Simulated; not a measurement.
**MgO (Periclase, Fm-3m): modes against biaxial strain in the (001) plane**

Wanted: the shifts of the zone-centre modes of MgO (Periclase, Fm-3m) with strain.

Main program and level: unnamed code; DFT LDA, scalar-relativistic, plane waves, PAW; PAW set soft_1.

The database entry behind the starting cell differs from later determinations by our own check (about 0.1 % long), so it need not match the best structure at ambient conditions.

## 1. The starting structure

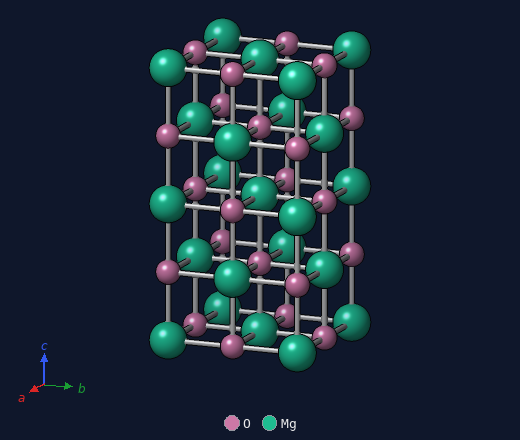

The cell as given, slightly off an axis (oxygen pink, magnesium teal). 1×1×2 cells are drawn. This picture shows the conventional cell, with its axes. Some periodic images of atoms are drawn too.

## 2. Relaxation

Harmonic phonons are second derivatives at a point where the forces vanish, and they are wanted at zero stress, so atoms and cell are relaxed first.

The input, input.yaml:

```yaml
crystal:
  lattice:
    - [0.0, 2.1085, 2.1085]
    - [2.1085, 0.0, 2.1085]
    - [2.1085, 2.1085, 0.0]
  atoms:
    - { symbol: O, position: [0.5, 0.5, 0.5] }
    - { symbol: Mg, position: [0.0, 0.0, 0.0] }
kpoints:
  mp_grid: { grid: [10, 10, 10] }
hamiltonian:
  xc: lda
  pseudopotentials: { kind: paw, paw: { folder: soft_1 }, xc_functional: pbe }
scf:
  occupations: { method: gaussian, width: 0.02 }
output:
  forces: true
  stress: true
  eigenvalues: true
  write_density: true
  write_potential: true
  elf: true
  volumetric_format: npy
relax:
  adjacent_minimum: "off"
  f_tol: 0.005
  max_steps: 80
  cell: { stress_tol: 0.05 }
```

Command:

```sh
> dft run input.yaml --threads 4 --pin off --max-ram 10240MiB --backend cpu --events-out ev --progress --plain --runs-dir out
```

Numbers of over 12 decimals in the logs are rounded to 6 here.

What it wrote:

```text
Engine: dft, aarch64-unknown-linux-gnu
Pseudopotentials: kind: paw
Pseudopotential: O, paw, valence charge 6, recommended cutoff 420 eV (normal), soft_1/O.paw
Pseudopotential: Mg, paw, valence charge 10, recommended cutoff 420 eV (normal), soft_1/Mg.paw
Functional definition: SPW92
  exchange = slater_x
  correlation = pw_c
Crystal: 2 atoms, lattice volume = 18.748 Å³
Basis set: ecut = 420 eV, 339 PW (Γ)
Bands: 12, of which v1, the nominal top of the filled ones, is band 8 counted from 1 (7 counted from 0)
Symmetry: 48 space group operations
Space group: Fm-3m (ITA 225), of the structure as read, at distance tolerance 2.7e-5 Å
k-points: 47 of 1000
Non-local potential: O, projectors of the file, l = 0: 2, l = 1: 2, l = 2: 1
Non-local potential: Mg, projectors of the file, l = 0: 3, l = 1: 2, l = 2: 1
PAW form: soft (Blöchl's): semilocal exchange-correlation on the pseudo side does not see the compensation charge
PAW frozen core: O, regenerated for the run's functional, and the local potential with it (the file was generated under x = pbe(κ = 0.804, μ = 0.219515), c = pbe(β = 0.066725))
PAW frozen core: Mg, regenerated for the run's functional, and the local potential with it (the file was generated under x = pbe(κ = 0.804, μ = 0.219515), c = pbe(β = 0.066725))
PAW one-centre angular grid: O, 110 points (default); XC on 64 Gauss nodes
PAW one-centre angular grid: Mg, 110 points (default); XC on 64 Gauss nodes
Initial density: superposition of atomic densities (chi_scale 0.1, normalization cell, long waves kept (reshape's long-wave potential 0.00 eV rms))
Initial wavefunctions: pseudopotential atomic-orbital guess
Functional: x = slater, c = lda
SCF iter   1: F=—  HF=-2460.095724 eV  |F-HF|=—  |Δ(HF+E_count)|=         —  Δρ=6.83e-2  dr2=4.50e-1  ethr=3.10e-3  ⟨swp⟩=6.0  Hψ=3452  notcnv=0
preconditioner: auto → none  [insulator: Δε(μ)=4.373 eV  Ē_g=18.047 eV  σ=0.020 eV  W_gap=1.00  n_scr=8 (ndim 8)  ℏωp=24.3 eV  f_vac=0.000  D(μ)=0.00/eV (n_scr^D=0)  ε∞_Penn≈2.8]
SCF iter   2: F=—  HF=-2460.027240 eV  |F-HF|=—  |Δ(HF+E_count)|=   6.85e-2  Δρ=2.59e-2  dr2=7.32e-2  ethr=2.81e-3  ⟨swp⟩=2.1  Hψ=1149  notcnv=0
SCF iter   3: F=—  HF=-2460.045714 eV  |F-HF|=—  |Δ(HF+E_count)|=   1.85e-2  Δρ=4.15e-3  dr2=2.09e-3  ethr=4.58e-4  ⟨swp⟩=2.6  Hψ=1007  notcnv=0
SCF iter   4: F=—  HF=-2460.047074 eV  |F-HF|=—  |Δ(HF+E_count)|=   1.36e-3  Δρ=2.75e-4  dr2=9.85e-6  ethr=1.31e-5  ⟨swp⟩=2.0  Hψ=1128  notcnv=0
SCF iter   5: F=—  HF=-2460.047073 eV  |F-HF|=—  |Δ(HF+E_count)|=   7.10e-7  Δρ=1.18e-4  dr2=1.15e-6  ethr=6.16e-8  ⟨swp⟩=2.0  Hψ=938  notcnv=0
SCF iter   6: F=-2460.047072 eV  HF=-2460.047072 eV  |F-HF|=1.91e-8  |Δ(HF+E_count)|=   7.16e-7  Δρ=1.20e-5  dr2=8.12e-9  ethr=6.25e-10  ⟨swp⟩=5.9  Hψ=3329  notcnv=0
SCF 1 converged in 6 iterations: F = -2460.047072 eV  dr2 = 8.12e-9
  greatest PAW one-centre occupation: 1.000 electrons in one spin orbital (limit 2), on the Mg atom at site 1 (counted from 0), in its partial waves of l = 1
relax step   1: F+E_penalty+E_count = -2460.04707235 eV  Δ(F+E_penalty+E_count) = +0.000e0 eV  max|allowed force component| = 1.133e-29 eV/Å  Δτ_max = 0.0000 Å  P = -6.397 GPa  Ω = 18.748 Å³  (6 SCF iters, dr2 threshold 1.00e-7 eV, accepted)
Crystal: 2 atoms, lattice volume = 18.430 Å³
Initial density: handed on by an earlier stage of this run
Initial wavefunctions: those handed on with the density
iter 1 solved again at ethr=3.14e-6 eV; its pass at ethr=3.10e-3 eV (dr2=5.02e-4 eV) is discarded
SCF iter   1: F=—  HF=-2460.058360 eV  |F-HF|=—  |Δ(HF+E_count)|=         —  Δρ=1.94e-3  dr2=4.92e-4  ethr=3.14e-6  ⟨swp⟩=2.1  Hψ=4044  notcnv=0
preconditioner: auto → none  [insulator: Δε(μ)=4.807 eV  Ē_g=18.397 eV  σ=0.020 eV  W_gap=1.00  n_scr=8 (ndim 8)  ℏωp=24.5 eV  f_vac=0.000  D(μ)=0.00/eV (n_scr^D=0)  ε∞_Penn≈2.8]
SCF iter   2: F=—  HF=-2460.058227 eV  |F-HF|=—  |Δ(HF+E_count)|=   1.33e-4  Δρ=6.11e-4  dr2=4.95e-5  ethr=3.07e-6  ⟨swp⟩=2.4  Hψ=734  notcnv=0
SCF iter   3: F=—  HF=-2460.058216 eV  |F-HF|=—  |Δ(HF+E_count)|=   1.16e-5  Δρ=1.02e-4  dr2=9.95e-7  ethr=3.09e-7  ⟨swp⟩=2.1  Hψ=685  notcnv=0
iter 4 did not close the SCF: its close was put off for the readings that it lacked (scf_convergence_deferred on its scf_iter line)
SCF iter   4: F=-2460.058215 eV  HF=-2460.058215 eV  |F-HF|=1.96e-8  |Δ(HF+E_count)|=   4.45e-8  Δρ=1.24e-5  dr2=1.76e-8  ethr=6.22e-9  ⟨swp⟩=2.1  Hψ=927  notcnv=0
iter 5 did not close the SCF: its close was put off for the readings that it lacked (scf_convergence_deferred on its scf_iter line)
SCF iter   5: F=-2460.058215 eV  HF=-2460.058215 eV  |F-HF|=2.23e-10  |Δ(HF+E_count)|=   9.03e-9  Δρ=1.94e-6  dr2=5.08e-10  ethr=1.10e-10  ⟨swp⟩=2.3  Hψ=935  notcnv=0
SCF iter   6: F=-2460.058215 eV  HF=-2460.058215 eV  |F-HF|=2.46e-11  |Δ(HF+E_count)|=  5.68e-11  Δρ=4.70e-7  dr2=1.28e-11  ethr=3.17e-12  ⟨swp⟩=4.3  Hψ=2786  notcnv=0
SCF 2 converged in 6 iterations: F = -2460.058215 eV  dr2 = 1.28e-11
relax step   2: F+E_penalty+E_count = -2460.05821546 eV  Δ(F+E_penalty+E_count) = -1.114e-2 eV  max|allowed force component| = 7.059e-30 eV/Å  Δτ_max = 0.0000 Å  P = -3.723 GPa  Ω = 18.430 Å³  energy of the carried Pulay correction = +1.066e-3 eV  (6 SCF iters, dr2 threshold 2.00e-7 eV, accepted)
Crystal: 2 atoms, lattice volume = 18.005 Å³
iter 1 solved again at ethr=5.83e-6 eV; its pass at ethr=3.10e-3 eV (dr2=9.32e-4 eV) is discarded
SCF iter   1: F=—  HF=-2460.064715 eV  |F-HF|=—  |Δ(HF+E_count)|=         —  Δρ=2.76e-3  dr2=9.83e-4  ethr=5.83e-6  ⟨swp⟩=1.0  Hψ=4141  notcnv=0
preconditioner: auto → none  [insulator: Δε(μ)=5.047 eV  Ē_g=18.672 eV  σ=0.020 eV  W_gap=1.00  n_scr=8 (ndim 8)  ℏωp=24.8 eV  f_vac=0.000  D(μ)=0.00/eV (n_scr^D=0)  ε∞_Penn≈2.8]
SCF iter   2: F=—  HF=-2460.064438 eV  |F-HF|=—  |Δ(HF+E_count)|=   2.77e-4  Δρ=8.50e-4  dr2=9.59e-5  ethr=5.83e-6  ⟨swp⟩=2.4  Hψ=819  notcnv=0
SCF iter   3: F=—  HF=-2460.064415 eV  |F-HF|=—  |Δ(HF+E_count)|=   2.32e-5  Δρ=1.49e-4  dr2=1.96e-6  ethr=6.00e-7  ⟨swp⟩=2.1  Hψ=699  notcnv=0
iter 4 did not close the SCF: its close was put off for the readings that it lacked (scf_convergence_deferred on its scf_iter line)
SCF iter   4: F=-2460.064415 eV  HF=-2460.064415 eV  |F-HF|=1.25e-8  |Δ(HF+E_count)|=   1.47e-7  Δρ=9.54e-6  dr2=1.23e-8  ethr=1.22e-8  ⟨swp⟩=1.4  Hψ=637  notcnv=0
iter 5 did not close the SCF: its close was put off for the readings that it lacked (scf_convergence_deferred on its scf_iter line)
SCF iter   5: F=-2460.064415 eV  HF=-2460.064415 eV  |F-HF|=6.41e-11  |Δ(HF+E_count)|=   2.66e-9  Δρ=2.50e-6  dr2=4.46e-10  ethr=7.69e-11  ⟨swp⟩=2.0  Hψ=931  notcnv=0
SCF iter   6: F=-2460.064415 eV  HF=-2460.064415 eV  |F-HF|=4.55e-13  |Δ(HF+E_count)|=  9.41e-11  Δρ=3.27e-7  dr2=7.50e-12  ethr=2.79e-12  ⟨swp⟩=4.9  Hψ=2574  notcnv=0
SCF 3 converged in 6 iterations: F = -2460.064415 eV  dr2 = 7.50e-12
relax step   3: F+E_penalty+E_count = -2460.06441515 eV  Δ(F+E_penalty+E_count) = -6.200e-3 eV  max|allowed force component| = 3.438e-29 eV/Å  Δτ_max = 0.0000 Å  P = +0.220 GPa  Ω = 18.005 Å³  energy of the carried Pulay correction = +2.521e-3 eV  (6 SCF iters, dr2 threshold 2.00e-7 eV, accepted)
[...]
relax step   4: F+E_penalty+E_count = -2460.06435029 eV  Δ(F+E_penalty+E_count) = +6.486e-5 eV  max|allowed force component| = 5.091e-30 eV/Å  Δτ_max = 0.0000 Å  P = -0.007 GPa  Ω = 18.028 Å³  energy of the carried Pulay correction = +2.440e-3 eV  (6 SCF iters, dr2 threshold 1.21e-7 eV, accepted)
[...]
relax step   5: F+E_penalty+E_count = -2460.06240339 eV  Δ(F+E_penalty+E_count) = +1.947e-3 eV  max|allowed force component| = 5.033e-30 eV/Å  Δτ_max = 0.0000 Å  P = -0.213 GPa  Ω = 18.028 Å³  stress off target by 2.13e-1 GPa  SCF on the basis re-selected at this cell (its energy is not comparable with the rows above)  (6 SCF iters)
[...]
relax step   6: F+E_penalty+E_count = -2460.06249132 eV  Δ(F+E_penalty+E_count) = -8.792e-5 eV  max|allowed force component| = 2.238e-29 eV/Å  Δτ_max = 0.0000 Å  P = -0.001 GPa  Ω = 18.006 Å³  energy of the carried Pulay correction = +7.328e-5 eV  (6 SCF iters, dr2 threshold 1.14e-7 eV, accepted)
iter 1 solved again at ethr=1.17e-7 eV; its pass at ethr=3.10e-3 eV (dr2=1.87e-5 eV) is discarded
SCF iter   1: F=—  HF=-2460.062277 eV  |F-HF|=—  |Δ(HF+E_count)|=         —  Δρ=3.00e-5  dr2=2.32e-8  ethr=1.17e-7  ⟨swp⟩=3.2  Hψ=5129  notcnv=0
preconditioner: auto → none  [insulator: Δε(μ)=5.029 eV  Ē_g=18.656 eV  σ=0.020 eV  W_gap=1.00  n_scr=8 (ndim 8)  ℏωp=24.8 eV  f_vac=0.000  D(μ)=0.00/eV (n_scr^D=0)  ε∞_Penn≈2.8]
SCF iter   2: F=—  HF=-2460.062277 eV  |F-HF|=—  |Δ(HF+E_count)|=   5.63e-7  Δρ=1.34e-5  dr2=3.89e-9  ethr=1.45e-10  ⟨swp⟩=2.1  Hψ=848  notcnv=0
SCF iter   3: F=—  HF=-2460.062277 eV  |F-HF|=—  |Δ(HF+E_count)|=   1.21e-9  Δρ=2.12e-6  dr2=9.38e-11  ethr=2.43e-11  ⟨swp⟩=1.1  Hψ=577  notcnv=0
iter 4 did not close the SCF: its close was put off for the readings that it lacked (scf_convergence_deferred on its scf_iter line)
SCF iter   4: F=-2460.062277 eV  HF=-2460.062277 eV  |F-HF|=0.00e0  |Δ(HF+E_count)|=  4.41e-11  Δρ=1.01e-7  dr2=7.25e-13  ethr=1.00e-12  ⟨swp⟩=1.7  Hψ=660  notcnv=0
iter 5 did not close the SCF: its close was put off for the readings that it lacked (scf_convergence_deferred on its scf_iter line)
SCF iter   5: F=-2460.062277 eV  HF=-2460.062277 eV  |F-HF|=0.00e0  |Δ(HF+E_count)|=  1.36e-12  Δρ=1.29e-8  dr2=1.41e-14  ethr=1.00e-12  ⟨swp⟩=1.0  Hψ=564  notcnv=0
iter 6 did not close the SCF: its close was put off for the readings that it lacked (scf_convergence_deferred on its scf_iter line)
SCF iter   6: F=-2460.062277 eV  HF=-2460.062277 eV  |F-HF|=4.55e-13  |Δ(HF+E_count)|=  4.55e-13  Δρ=1.30e-9  dr2=1.40e-16  ethr=1.00e-12  ⟨swp⟩=1.0  Hψ=564  notcnv=0
iter 7 did not close the SCF: its close was put off for the readings that it lacked (scf_convergence_deferred on its scf_iter line)
SCF iter   7: F=-2460.062277 eV  HF=-2460.062277 eV  |F-HF|=0.00e0  |Δ(HF+E_count)|=    0.00e0  Δρ=7.51e-10  dr2=4.35e-17  ethr=1.00e-12  ⟨swp⟩=1.0  Hψ=564  notcnv=0
SCF iter   8: F=-2460.062277 eV  HF=-2460.062277 eV  |F-HF|=4.55e-13  |Δ(HF+E_count)|=  4.55e-13  Δρ=4.32e-11  dr2=1.53e-19  ethr=1.00e-12  ⟨swp⟩=2.2  Hψ=1598  notcnv=0
SCF 7 converged in 8 iterations: F = -2460.062277 eV  dr2 = 1.53e-19
relax step   7: F+E_penalty+E_count = -2460.06227658 eV  Δ(F+E_penalty+E_count) = +2.147e-4 eV  max|allowed force component| = 5.358e-30 eV/Å  Δτ_max = 0.0000 Å  P = -0.007 GPa  Ω = 18.006 Å³  stress off target by 7.20e-3 GPa  SCF on the basis re-selected at this cell (its energy is not comparable with the rows above)  (8 SCF iters)
basis re-selected at this cell: Δ(F+E_penalty+E_count) = +2.147e-4 eV, ΔP = -0.006 GPa vs the last step (what re-selecting the basis moved, of the pressure what is left beyond the Pulay correction that the steps carried, after the strain that the cell walked since its last selection, with what the two solves' SCF thresholds leave and, on support functions, any second-order correction that the steps lacked; it is no m [...]
SCF converged after 8 iterations
Free energy (F): -2460.062277 eV
Harris-Foulkes:  -2460.062277 eV  (|F-HF|=4.55e-13)
Internal energy: -2460.062277 eV  (E = F + TS)
E sigma→0 (E₀):  -2460.062277 eV
Fermi energy:    10.659776 eV
--- Per-component energies (eV) ---
  E_band       = -289.090937
  E_kinetic    = 243.463096
  E_local      = -1668.322486  (includes V_loc(G=0)·N_el)
  E_nonlocal   = 249.449615
  E_hartree    = 551.046925
  E_xc         = -99.496515
  E_vxc        = -128.369697  (∫ρ·V_xc dr)
  E_paw        = -431.150851  (= ΣΔE_a)
  E_vpaw       = -87.406146  (= ΣTr[D̂ρ^β])
  E_aug_tail   = 0.000831  (compensation charges beyond the density's cutoff)
  E_ewald      = -1305.300292
  E_core_change = 0.247401  (= ΣΔE_core)
  E_smearing   = -0.000000  (= −TS)
  E_closure    = -0.000000  (closes the sum)
  Σ components = -2460.062277   (vs F -2460.062277, Δ=0.00e0)
--- Forces (eV/Å), atoms counted from 1 ---
  atom   1  O     -0.00000000    -0.00000000    -0.00000000
  atom   2  Mg     0.00000000     0.00000000     0.00000000
  max |Σ_I F_I| component: 1.03e-29 eV/Å
--- Stress (GPa, compression-positive) ---
       -0.007198      -0.000000      -0.000000
       -0.000000      -0.007198      -0.000000
       -0.000000      -0.000000      -0.007198
  P = ⅓ Tr σ = -0.0072 GPa (-0.072 kbar)
--- Band table (eV; the first three rows and the last of 47) ---
  k-point 0: bands = [... 4 lower, -9.0479, 8.1453, 8.1453, 8.1453, 13.1742, 23.8869, 23.8869, 23.8869]
  k-point 1: bands = [... 4 lower, -8.9265, 7.4816, 8.0728, 8.0728, 13.7921, 22.6480, 24.1372, 24.1372]
  k-point 2: bands = [... 4 lower, -8.5919, 6.1105, 7.8887, 7.8887, 14.9617, 21.1649, 24.6572, 24.6572]
  k-point 46: bands = [... 4 lower, -7.2504, 4.6484, 5.4873, 6.3182, 19.1502, 20.1435, 20.4370, 24.3011]
--- Relaxed structure (5 steps of the walk, 5 accepted, 2 SCFs on fresh bases) ---
  F+E_penalty+E_count = -2460.06227658 eV   max|allowed force component| = 5.358e-30 eV/Å   (the final SCF, on the basis selected at the relaxed cell)
  cell:  # Å, volume = 18.0062 Å³
    - [0, 2.080323, 2.080323]
    - [2.080323, 0, 2.080323]
    - [2.080323, 2.080323, 0]
  atoms:
    - { symbol: O, position: [0.5, 0.500000, 0.5] }
    - { symbol: Mg, position: [0, 0, 0] }
```

It took 1.8 s on 4 threads of Arm Neoverse V2, shared host; peak memory 0.23 GiB; 5.4 s of CPU time.

The steps of the relaxation:

| step | energy less that of the first step (eV) | largest force component (eV/Å) | pressure (GPa) | volume (Å³) |
| --- | --- | --- | --- | --- |
| 1 | 0.0000 | 0.0000 | -6.40 | 18.75 |
| 2 | -0.0111 | 0.0000 | -3.72 | 18.43 |
| 3 | -0.0173 | 0.0000 | 0.22 | 18.00 |
| 4 | -0.0173 | 0.0000 | -0.01 | 18.03 |
| 5* | -0.0153 | 0.0000 | -0.21 | 18.03 |
| 6 | -0.0154 | 0.0000 | 0.00 | 18.01 |
| 7* | -0.0152 | 0.0000 | -0.01 | 18.01 |

Relaxation steps marked * repeat the geometry before them on a plane-wave basis chosen anew for their cell, so energy and pressure can jump there.

The run keeps the 48 symmetry operations that it works with, so distortions that break them were not tested.

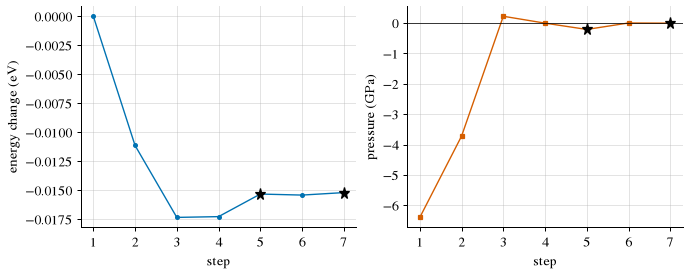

Energy and pressure along the relaxation. Stars mark steps on a basis chosen anew.

| conventional cell, symmetrised | before | after | change |
| --- | --- | --- | --- |
| a (Å) | 4.217 | 4.161 | -1.3 % |
| b (Å) | 4.217 | 4.161 | -1.3 % |
| c (Å) | 4.217 | 4.161 | -1.3 % |
| volume (Å³/atom) | 9.37 | 9.00 | -4.0 % |

The relaxed structure:

```xyz
2
Lattice="0.0000 2.0803 2.0803 2.0803 0.0000 2.0803 2.0803 2.0803 0.0000" Properties=species:S:1:pos:R:3 pbc="T T T"
O     2.0803    2.0803    2.0803
Mg    0.0000    0.0000    0.0000
```

Numbers from this step:

```yaml
pressure: -0.007198 GPa
gap_on_the_k_mesh: 5.029 eV
volume_per_atom: 9.003 Å³
```

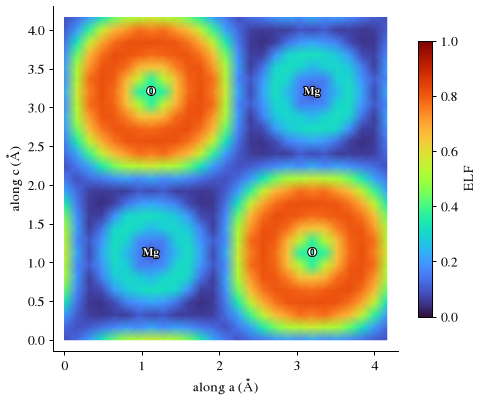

ELF in the ac plane of the conventional cell at fractional y = 0.000, with atoms of O and Mg within 0.2 Å of it. It is the smooth field of the valence electrons, not physical close to the nuclei. The map starts off the cell's origin, so that atoms lie inside it.

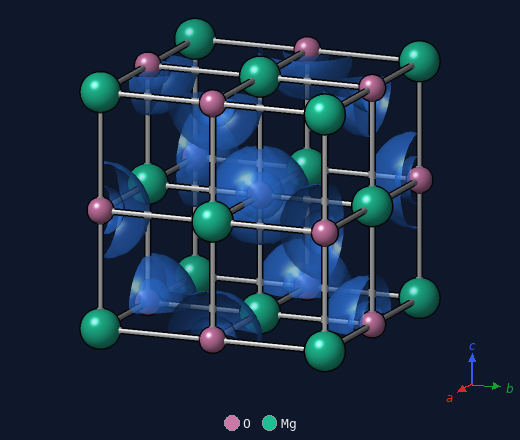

Surface of ELF = 0.74.

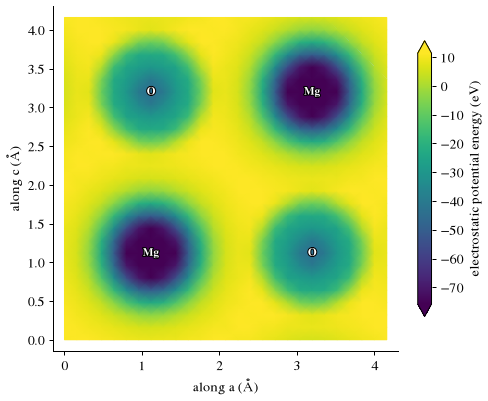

Electrostatic potential energy in the ac plane of the conventional cell at fractional y = 0.000, with atoms of O and Mg within 0.2 Å of it. With pseudopotentials it is smooth inside the atoms' cores, unlike the true potential. The map starts off the cell's origin, so that atoms lie inside it.

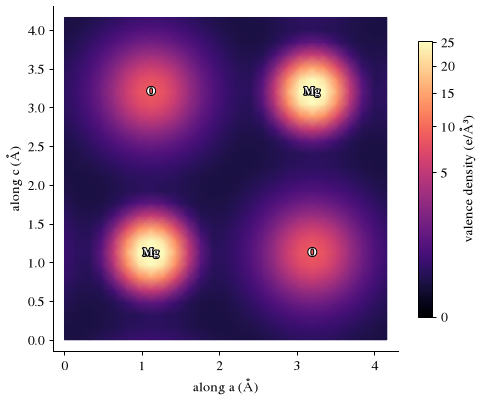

Valence density in the ac plane of the conventional cell at fractional y = 0.000, with atoms of O and Mg within 0.2 Å of it. It is the smooth field of the valence electrons, not physical close to the nuclei. The map starts off the cell's origin, so that atoms lie inside it. The colour scale is stretched toward low values.

In this step the volume went from 9.37 to 9.00 Å³/atom.

## 3. Tight relaxation

Phonons need small forces and stress, so the relaxation is finished with tight tolerances on 12×12×12 k points.

The input, input.yaml:

```yaml
crystal:
  lattice:
    - [0.0, 2.0803230023, 2.0803230023]
    - [2.0803230023, 0.0, 2.0803230023]
    - [2.0803230023, 2.0803230023, 0.0]
  atoms:
    - { symbol: O, position: [0.5, 0.5, 0.5] }
    - { symbol: Mg, position: [0.0, 0.0, 0.0] }
kpoints:
  mp_grid: { grid: [12, 12, 12] }
hamiltonian:
  xc: lda
  pseudopotentials: { kind: paw, paw: { folder: soft_1 }, xc_functional: pbe }
scf:
  occupations: { method: fixed }
output:
  forces: true
  stress: true
  eigenvalues: true
relax:
  adjacent_minimum: "off"
  f_tol: 0.001
  max_steps: 60
  cell: { stress_tol: 0.01 }
```

What it wrote:

```text
[...]
Crystal: 2 atoms, lattice volume = 18.006 Å³
Basis set: ecut = 420 eV, 339 PW (Γ)
Bands: 12, of which v1, the nominal top of the filled ones, is band 8 counted from 1 (7 counted from 0)
Symmetry: 48 space group operations
[...]
k-points: 72 of 1728
[...]
k-point 71: bands = [... 4 lower, -7.2430, 5.0450, 5.0450, 6.2762, 19.8489, 19.8489, 20.4674, 23.8944]
--- Relaxed structure (1 steps of the walk, 1 accepted, 1 SCFs on fresh bases) ---
[...]
cell:  # Å, volume = 18.0062 Å³
    - [0.0, 2.0803230023, 2.0803230023]
    - [2.0803230023, 0.0, 2.0803230023]
    - [2.0803230023, 2.0803230023, 0.0]
  atoms:
    - { symbol: O, position: [0.5, 0.5, 0.5] }
    - { symbol: Mg, position: [0.0, 0.0, 0.0] }
[key lines of the parts left out:]
SCF converged after 5 iterations
Free energy (F): -2460.062319 eV
Fermi energy:    8.145263 eV
P = ⅓ Tr σ = -0.0095 GPa (-0.095 kbar)
```

Wall time 0.64 s (4 threads); peak memory 0.23 GiB.

Little changed from the start: no atom moved by 0.005 Å and no cell edge by 0.1 %.

Numbers from this step:

```
pressure : -0.009545 GPa
```

The forces vanish by symmetry and the pressure is -0.010 GPa, within the tolerances set. The cell now holds 9.00 Å³/atom.

(Part 1 of 3 ends here.)

[Logs are printed without paths, hosts, clocks, repeated set-up lines and the standing remarks that a program may print on its own settings, such as how far it seeks lower states.]

[Hosts, paths, dates, database ids (printed as entryN), source tags and the programs' standing remarks are cut or masked in the printed files.]
